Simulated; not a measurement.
# Charge state 0 of H_i (antibonding, by C) in SiC (F-43m), part 2 of 2

Wanted: the geometry of H_i (antibonding, by C) at charge 0 in SiC (F-43m), and the states that it brings. We take a cell of 54 host atoms with 1 H put in.

Plane-wave PAW DFT, r2SCAN; relaxation and single points of a defect supercell.

So far: Starting point; Relaxation, r2SCAN.

## (3) Single point on the relaxed structure

Level of this step: plane-wave PAW DFT, r2SCAN; single point of a neutral defect supercell on the structure relaxed with r2SCAN; PAW set soft_1.

This run also reports how far each state near the gap is spread, and the spin density at the nuclei.

The input, q0_M1.point/input.yaml:

```yaml
crystal:
  checkpoint: "../q0_M1.relax.run"
  host: checkpoint
basis:
  ecutwfc: 500
  xc_grid: 2
hamiltonian:
  xc: r2scan
  pseudopotentials: { kind: paw, paw: { folder: soft_1 } }
kpoints:
  mp_grid: { grid: [2, 2, 2], shift: [0.5, 0.5, 0.5] }
magnetization:
  spin_polarized: true
  initial_magnetization: 1
  spin_locking: { lock_magnetization: hard }
scf:
  occupations: { method: fixed }
  max_iter: 60
output:
  forces: true
  eigenvalues: true
  charged_corrections:
    epsilon: 7.06
    static_epsilon: 10.43
    defect_position: [0.465256, 0.465256, 0.2709]
  eigenstates: { localisation: true }
  populations: true
  efg: {}
checkpoint:
  read: "../q0_M1.relax.run"
  write: "../q0_M1.point.run"
  compress: false
  write_wavefunctions: false
  write_every: 100000
```

Launch:

```sh
$ dft run input.yaml --threads 4 --pin off --max-ram 7536MiB --backend cpu --events-out ev --progress --plain --runs-dir out
```

Numbers of over 12 decimals in the logs are rounded to 6 here.

The log of the run:

```text
[...]
crystal.checkpoint: the structure is that of <dir>, a `relax` run, at its step 9: its result, under r2scan at a charge of 0 e; 55 atoms read, 0 with a starting moment; crystal.structure_sha256 for this input is
[...]
Crystal: 55 atoms, lattice volume = 558.142 Å³
Basis set: ecut = 500 eV, 14163 PW (Γ), exchange–correlation on 144×144×144 points (8 copies of the dense FFT grid, shifted against one another)
Bands: 164, of which v1, the nominal top of the filled ones, is band 109 counted from 1 (108 counted from 0)
Symmetry: 1 space group operations
[...]
k-points: 4 of 8 (time reversal used)
[...]
Stability of the state it starts from, as read at its close in the collinear treatment: not read, because the mixer in use, unlike msr1, does not test its closes by its own steps (another_mixer); its run was given moments
Starting moments: Σ|m| = 1 μB on 55 of 55 sites; this step starts from the density that it was given
[...]
SCF iter   1: F=—  HF=-24078.769008 eV  |F-HF|=—  |Δ(HF+E_count)|=         —  Δρ=1.72e-6 (↑1.72e-6 ↓1.72e-6)  dr2=5.28e-8  dr2_τ=2.54e-10  dr2_m=7.35e-12  M=1.000 μB ∫|m|=1.038 μB  β_m=1.20  ethr=7.69e-11  ⟨swp⟩=3.2  Hψ=3064  notcnv=0
[...]
SCF iter   2: F=-24078.769008 eV  HF=-24078.769008 eV  |F-HF|=1.08e-8  |Δ(HF+E_count)|=   8.95e-9  Δρ=1.31e-6 (↑1.31e-6 ↓1.31e-6)  dr2=3.04e-8  dr2_τ=1.45e-10  dr2_m=1.00e-12  M=1.000 μB ∫|m|=1.038 μB  ethr=2.43e-11  ⟨swp⟩=2.6  Hψ=2336  notcnv=0
SCF 1 converged in 2 iterations: F = -24078.769008 eV  dr2 = 3.04e-8
[...]
this state was not tested for a lower state beside it, because the mixer in use, unlike msr1, does not test its closes by its own steps (another_mixer; see scf.mixing.algorithm and scf.lower_state_search)
SCF converged after 2 iterations
Magnetization: 1.0000 μB (109.0000 up, 108.0000 down)
Absolute magnetization: 1.0430 μB (∫|ρ↑−ρ↓|, with the PAW one-centre terms)
[...]
Per-site moments (μB) at R_I (Å): [(0.0036585, 0.777352), (-0.000401022, 0.776472), (0.00535568, 0.774888), [... 52 left out ...]
Free energy (F): -24078.769008 eV
[...]
Internal energy: -24078.769008 eV  (E = F + TS)
E sigma→0 (E₀):  -24078.769008 eV
Fermi energy:    11.736840 (↑ 11.941444, ↓ 9.294336) eV
[...]
--- Forces (eV/Å), atoms counted from 1 ---
  atom   1  Si     0.00095080     0.00093464    -0.00133238
  atom   2  C     -0.00162379    -0.00144782     0.00087422
  [... 23 atoms left out ...]
  atom  26  C      0.00117718     0.00139594     0.00193105
  atom  27  Si     0.00321396     0.00233039     0.00025775
  atom  28  C     -0.00302806    -0.00174150     0.01269964
  [... 3 atoms left out ...]
  atom  32  C     -0.00134645     0.00504770    -0.00212994
  atom  33  Si     0.00124491     0.00016968    -0.00126525
  [... 9 atoms left out ...]
  atom  43  Si    -0.00237556    -0.00182982    -0.00063886
  atom  44  C      0.00413191    -0.00150211    -0.00163800
  atom  45  Si     0.00079420    -0.00020792    -0.00031641
  [... 3 atoms left out ...]
  atom  49  Si    -0.00105761    -0.00085976     0.00225352
  [... 5 atoms left out ...]
  atom  55  H      0.00345470     0.00379582    -0.00877222
  max |Σ_I F_I| component: 4.46e-3 eV/Å
--- PAW observables at the nuclei: V_zz in 10²¹ V/m², potentials from the cell's mean, atoms counted from 1 ---
  [... 50 lines on atoms farther from the defect left out ...]
  atom  26  C  V_zz =    -0.064118   η = 0.5910   by run symmetry: allowed
            electrostatic potential = -418.597409 V   contact ρ = 865.590741 e/Å³   contact ρ_s (e/Å³): all electrons +0.192332, valence +0.180741
  atom  27  Si V_zz =    +1.817994   η = 0.0075   by run symmetry: allowed
[...]
atom  28  C  V_zz =    +2.031121   η = 0.5538   by run symmetry: allowed
[...]
atom  32  C  V_zz =    -0.212201   η = 0.6570   by run symmetry: allowed
[...]
atom  33  Si V_zz =    +5.743558   η = 0.3306   by run symmetry: allowed
[...]
atom  43  Si V_zz =    +0.398863   η = 0.6778   by run symmetry: allowed
[...]
atom  44  C  V_zz =    -0.212273   η = 0.6575   by run symmetry: allowed
[...]
atom  45  Si V_zz =    +5.746838   η = 0.3307   by run symmetry: allowed
[...]
atom  49  Si V_zz =    -0.582402   η = 0.9242   by run symmetry: allowed
[...]
atom  55  H  V_zz =    +1.883541   η = 0.3758   by run symmetry: allowed
[...]
--- Band table (eV; the first three rows and the last of 8) ---
[...]
[... further k-points left out ...]
--- Löwdin populations: 55 sites ---
  site symbol       q [e]    m [muB]
     0     Si      2.9531     0.0206
     1      C      4.9718     0.0023
  [... 23 atoms left out ...]
    25      C      4.9792     0.0124
    26     Si      2.9553     0.0307
    27      C      4.9110     0.0095
  [... 3 atoms left out ...]
    31      C      4.9745     0.0081
    32     Si      2.9252     0.0399
  [... 9 atoms left out ...]
    42     Si      2.9598     0.0221
    43      C      4.9745     0.0081
    44     Si      2.9252     0.0399
  [... 3 atoms left out ...]
    48     Si      2.9701     0.0255
  [... 5 atoms left out ...]
    54      H      0.7602     0.0260
  spilling = 0.010693 (of n_electrons = 217.000000)
```

The job ended after 41 s (4 threads of Arm Neoverse V2, shared host; peak memory 2.7 GiB; 2.7 min of CPU time).

States next to the filling edge at the first k-point, on the run's own zero (eigenstates.tsv). The participation number counts the atoms that a state is spread over, of 55; bands count from 0.

| spin | band | energy (eV) | occupation | participation | largest share on | share |
| --- | --- | --- | --- | --- | --- | --- |
| down | 102 | 8.535 | 1.00 | 37.8 | C34 | 0.04 |
| down | 103 | 8.631 | 1.00 | 39.6 | C2 | 0.04 |
| down | 104 | 8.715 | 1.00 | 40.9 | C50 | 0.04 |
| down | 105 | 8.758 | 1.00 | 42.9 | C2 | 0.03 |
| down | 106 | 9.244 | 1.00 | 37.3 | C6 | 0.04 |
| down | 107 | 9.294 | 1.00 | 40.3 | C6 | 0.03 |
| down | 108 | 12.102 | 0.00 | 42.2 | H55 | 0.06 |
| down | 109 | 12.191 | 0.00 | 49.6 | Si33 | 0.04 |
| down | 110 | 12.264 | 0.00 | 50.4 | Si3 | 0.03 |
| down | 111 | 12.791 | 0.00 | 45.4 | Si29 | 0.05 |
| down | 112 | 12.967 | 0.00 | 50.1 | Si33 | 0.03 |
| up | 103 | 8.613 | 1.00 | 39.5 | C2 | 0.04 |
| up | 104 | 8.706 | 1.00 | 40.9 | C50 | 0.04 |
| up | 105 | 8.752 | 1.00 | 42.9 | C2 | 0.03 |
| up | 106 | 9.234 | 1.00 | 37.3 | C6 | 0.04 |
| up | 107 | 9.287 | 1.00 | 40.3 | C6 | 0.03 |
| up | 108 | 11.941 | 1.00 | 39.1 | H55 | 0.07 |
| up | 109 | 12.089 | 0.00 | 49.0 | Si33 | 0.04 |
| up | 110 | 12.169 | 0.00 | 50.4 | Si3 | 0.03 |
| up | 111 | 12.672 | 0.00 | 45.2 | Si29 | 0.05 |
| up | 112 | 12.878 | 0.00 | 49.6 | Si33 | 0.03 |
| up | 113 | 12.923 | 0.00 | 50.0 | Si33 | 0.03 |

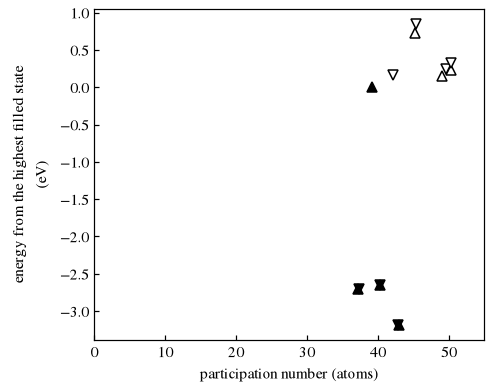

States next to the filling edge at the first k-point: energy against spread. Filled marks are occupied, open marks empty; triangles up and down are the spins.

Löwdin populations of the atoms near the centre, and their excess over far atoms of the same element, which can also hold differences between inequivalent host sites (the log counts sites from 0):

| atom | distance from the centre (Å) | electrons | excess |
| --- | --- | --- | --- |
| H55 | 0.48 | 0.760 | - |
| C28 | 1.06 | 4.911 | -0.062 |
| Si27 | 1.90 | 2.955 | 0.002 |
| Si45 | 1.97 | 2.925 | -0.028 |
| Si33 | 1.97 | 2.925 | -0.028 |
| C44 | 2.27 | 4.974 | 0.001 |
| C32 | 2.28 | 4.974 | 0.001 |
| C26 | 2.28 | 4.979 | 0.006 |

The atoms' spheres hold 0.17 of the 1 μB, none over 0.01 μB.

Isotropic hyperfine couplings from the contact spin densities (Fermi contact term with core polarisation, no dipolar part), the largest:

| atom | isotope | distance from the centre (Å) | contact spin density (e/Å³) | A (MHz) |
| --- | --- | --- | --- | --- |
| H55 | 1H | 0.48 | 0.0615 | 40.8 |
| Si29 | 29Si | 3.00 | 0.279 | -36.8 |
| C16 | 13C | 3.31 | 0.203 | 33.8 |
| C40 | 13C | 3.31 | 0.203 | 33.8 |
| C26 | 13C | 2.28 | 0.192 | 32.0 |
| C28 | 13C | 1.06 | 0.169 | 28.1 |
| C44 | 13C | 2.27 | 0.165 | 27.5 |
| C32 | 13C | 2.28 | 0.165 | 27.5 |
| Si45 | 29Si | 1.97 | 0.186 | -24.5 |
| Si33 | 29Si | 1.97 | 0.186 | -24.4 |

From the caveats of place-levels on the r2SCAN run of this state at a 2×2×2 shifted mesh, each cut to its opening words:

- charge 0 (1 μB): a band-filling correction moves a carrier to the host's band edge, which changes its energy by -0.212 eV
- charge 0 (1 μB): its alignment with the host at atomic sites is doubtful: the mean over the far sites moves by -0.0511 eV from their farther parts to their nearer, more than [...]
- charge 0 (1 μB): flagged: stability check not made

## (4) Results

```
charge                                                                 : 0
total moment                                                           : 1.00 μB, locked in the input
energy gained in the first finished relaxation of this state as set up : 2.59 eV, from the start as set up
largest displacement from the places given at the start                : 0.48 Å
neighbours of H55                                                      : C 1.13, Si 1.79, Si 1.79, C 2.17, C 2.17, Si 2.36 Å
states at the filling edge                                             : highest filled above lowest empty
```

What this shows: At charge 0 the cell relaxes by 2.59 eV from its start (a figure that depends in part on that start) in its first finished relaxation; after the last one (r2SCAN) atoms stand up to 0.48 Å from the places given at the start. place-levels (r2SCAN) holds charge 0 at 1 μB, and puts (+1/0) at 1.80 eV (with band filling) (no change of the lowest state) and (0/−1) at 0.80 eV (with band filling) (no change of the lowest state) above the valence top, with a gap of 1.71 eV. The energy fell by 2.588 eV from the randomly displaced start; against the sites as typed, H55 ends farthest off, by 0.48 Å, once the mean shift is taken out. Under r2SCAN at a 2×2×2 shifted mesh, the highest filled level lies above the lowest empty one, over k-points or spin channels, which fixed occupations don't describe. Under r2SCAN at a 2×2×2 shifted mesh, the place-levels run that reads this state adds a band-filling term of -0.21 eV, which it does where it finds carriers beyond a band edge of the host. Under r2SCAN the spin or a carrier reads as spread out; as far as it is, those hyperfine couplings shrink as the cell grows and aren't those of a centre alone. What this leaves open: r2SCAN makes the gap too small and tends to spread out bound carriers.

[Logs are printed without paths, hosts, clocks, repeated set-up lines and the standing remarks that a program may print on its own settings, such as how far it seeks lower states.]

[Hosts, paths, dates, database ids (printed as entryN), source tags and the programs' standing remarks are cut or masked in the printed files.]

[A defect's name tells the site on which it was built; relaxed atoms can leave that site.]

[For some hosts the program warned that the k-mesh of the response run may be too coarse for force constants and the static dielectric constant; such warnings are not shown here.]
